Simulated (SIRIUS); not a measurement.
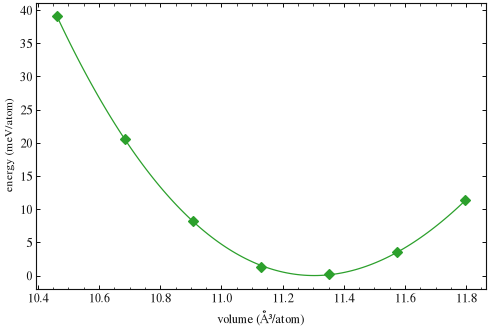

The picture above shows the energy against volume for BePd, space group Pm-3m (No. 221).

Starting cell:
```cif
data_structure
_symmetry_space_group_name_H-M 'P 1'
_symmetry_Int_Tables_number 1
_cell_length_a 2.8130
_cell_length_b 2.8130
_cell_length_c 2.8130
_cell_angle_alpha 90.000
_cell_angle_beta 90.000
_cell_angle_gamma 90.000
_cell_volume 22.26
loop_
_atom_site_label
_atom_site_type_symbol
_atom_site_fract_x
_atom_site_fract_y
_atom_site_fract_z
_atom_site_occupancy
Pd1 Pd 0.50000 0.50000 0.50000 1
Be1 Be 0.00000 0.00000 0.00000 1
```

Calculation (SIRIUS 7.12.0): all-electron LAPW DFT, no spin polarisation; energies at scaled volumes of the given cell, shape and fractions fixed, counted from the fit's minimum, third-order Birch-Murnaghan fit. Level: PBE.

```json
{"setting": "k mesh", "value": "9×9×9"}
{"setting": "occupations", "value": "Fermi–Dirac"}
{"setting": "smearing width", "value": "0.05 eV"}
{"setting": "potentials", "value": "all electron FP LAPW"}
{"setting": "program settings", "value": "basis apw+lo standard, gk cutoff 3.46 1/bohr, pw cutoff 20 1/bohr"}
```

Question: Give the fitted equation-of-state parameters.

Answer: A third-order Birch–Murnaghan fit gives V0 = 11.30 Å³/atom, B0 = 179 GPa and B′ = 3.4.

A run of the PBE equation of state behind this (2 atoms in its input) took 4.2 min (wall time) on one thread of Arm Neoverse V1. The host was shared with other jobs.
